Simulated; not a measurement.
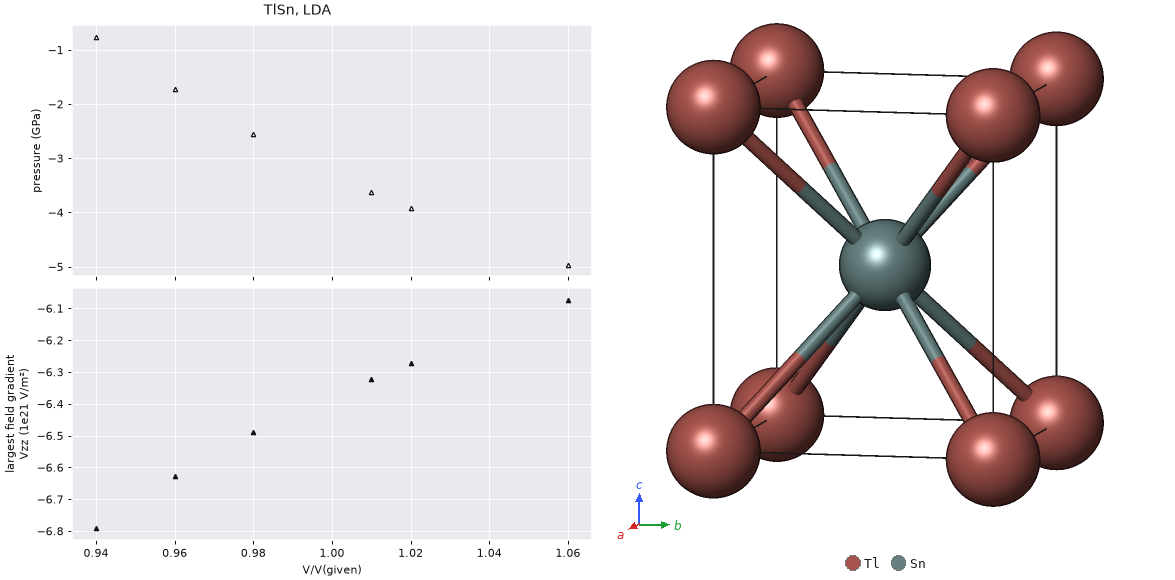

The figure shows the pressure and largest field gradient Vzz against V/V(given) for TlSn, space group P4/mmm (No. 123). The conventional cell is drawn beside the plot.

Structure:
```
CELL_PARAMETERS angstrom
3.61473 0.00000 0.00000
0.00000 3.61473 0.00000
0.00000 0.00000 4.37500
ATOMIC_POSITIONS crystal
Tl 0.00000 0.00000 0.00000
Sn 0.50000 0.50000 0.50000
```

How it was computed, with an electronic-structure code: periodic Kohn-Sham DFT of a crystal at fixed atoms, scaled to the stated factor times the given cell; pressure positive in compression. Level: LDA, no spin-orbit coupling.

```
       setting             value
        method  all-electron PAW
    relativity            scalar
        k mesh             9×9×8
   occupations       Fermi–Dirac
smearing width           0.08 eV
       nucleus          Gaussian
```

V(given) is 28.58 Å³/atom.

The points at V/V(given) 0.99, 1.00 and 1.04 are left out of the plot. What values does the calculation give there?

```json
{"V/V(given)": "0.99", "pressure (GPa)": "-2.932", "largest field gradient Vzz (1e21 V/m²)": "-6.430"}
{"V/V(given)": "1.00", "pressure (GPa)": "-3.287", "largest field gradient Vzz (1e21 V/m²)": "-6.375"}
{"V/V(given)": "1.04", "pressure (GPa)": "-4.486", "largest field gradient Vzz (1e21 V/m²)": "-6.174"}
```

Limits of the calculation: field gradient without spin-orbit coupling on heavy atoms; no gap: field gradients move with the k mesh; no spin-orbit coupling on heavy atoms; the volumes run don't bracket the minimum of the energy, so any equilibrium value is extrapolated; shape and atomic fractions are frozen while scaling, which makes layered, chain and framework solids too stiff.

Timing: 9 timed runs behind this (inputs of 2 atoms) took 5.8 to 9.7 s of wall time each (median 6.1 s), on one thread of Intel Xeon 6975P-C (Granite Rapids). Launch command: `dft run input.yaml --threads 1 --pin off --max-ram 3072MiB --backend cpu --events-out ev --progress --plain --runs-dir out`. The hosts were shared, and the program was a development build.
